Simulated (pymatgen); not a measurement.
# Replacing V by Ta in V₂NiP₂H₈O₁₄: what the powder lines tell

V₂NiP₂H₈O₁₄, tetragonal, space group I4/m (No. 87), with a = 6.334 Å and c = 13.410 Å (computed by DFT). Kinematic patterns for neutrons of 1.225 Å, with 50 % of the V atoms replaced at random by Ta. Each pattern is scaled to its strongest line.

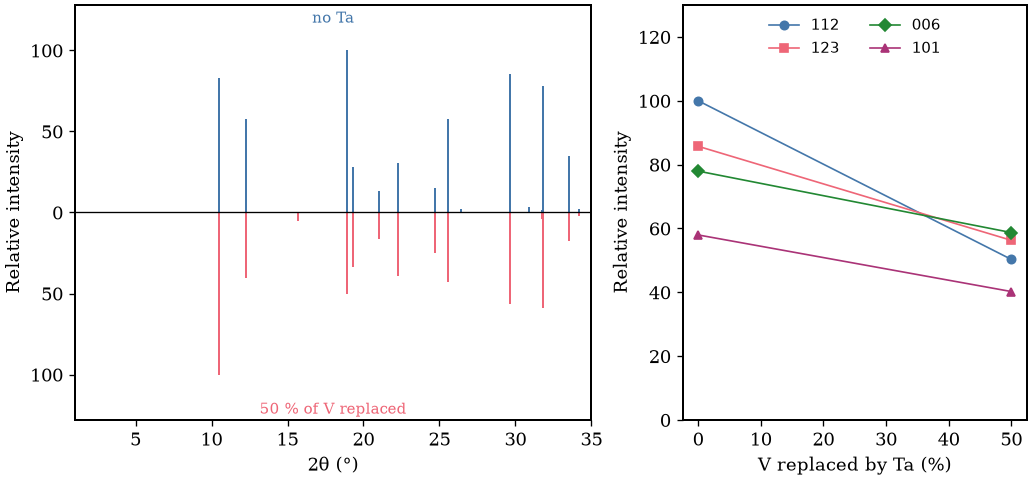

(112) at 18.93° changes most, from 100 % of the strongest line to 50 %. The cell was kept fixed, so the lines stay where they are; in a real solid solution the lattice constants would change too and shift them. Whether V₂NiP₂H₈O₁₄ takes this structure at room conditions isn't tested here.

Wall times of the underlying runs (pymatgen, neutron powder pattern, V2NiP2H8O14): 2 runs, 1.2 to 1.3 s each, on 1 thread of Arm Neoverse V2, shared host.
